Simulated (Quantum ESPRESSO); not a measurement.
# Electron–phonon coupling in Rh

Rhodium (Rh, space group Fm3̄m, No. 225), a = 3.832 Å. Computed with PBE in Quantum ESPRESSO: phonons by linear response on 4 × 4 × 4 wavevectors, at the computed lattice constants.

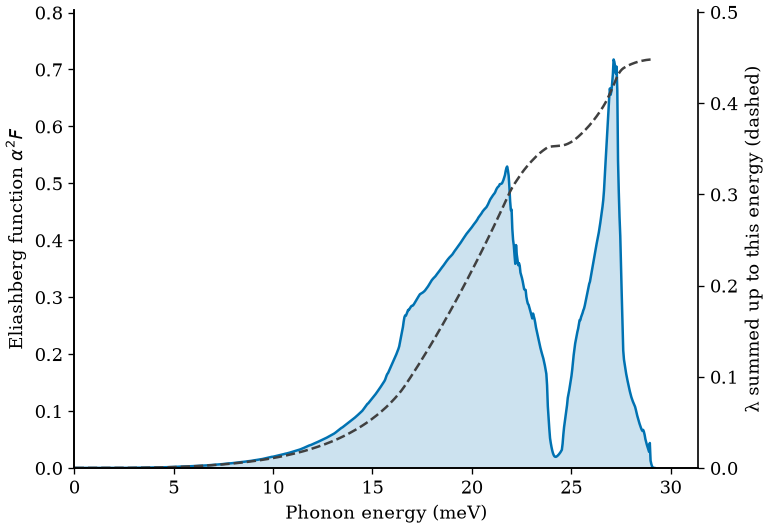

α²F counts the phonons at each energy, weighted by how strongly they scatter electrons at the Fermi level; λ is twice the integral of α²F(ω)/ω. The dashed line ends at λ = 0.45. Phonons under 20.2 meV supply half of it. The logarithmic mean of the phonon energies, weighted by the coupling, is 19.5 meV.

Measured cost of this study's runs, whether or not they are used above (PBE, Rh, 1 atom, k-mesh 16×16×16, cutoff 88 Ry, q-mesh 4×4×4), on shared hosts:

| program | run | hardware | wall time |
| --- | --- | --- | --- |
| Quantum ESPRESSO's ph.x | phonons by linear response | 4 MPI ranks of Arm Neoverse V1 | 62 min |
| Quantum ESPRESSO's matdyn.x | phonon density of states, Eliashberg function | 1 thread of Arm Neoverse V1 | 37 s |

Each time is that of one step. Some steps read the files of earlier runs, which need not all be listed here.

[This study's Quantum ESPRESSO runs used version 7.5.]
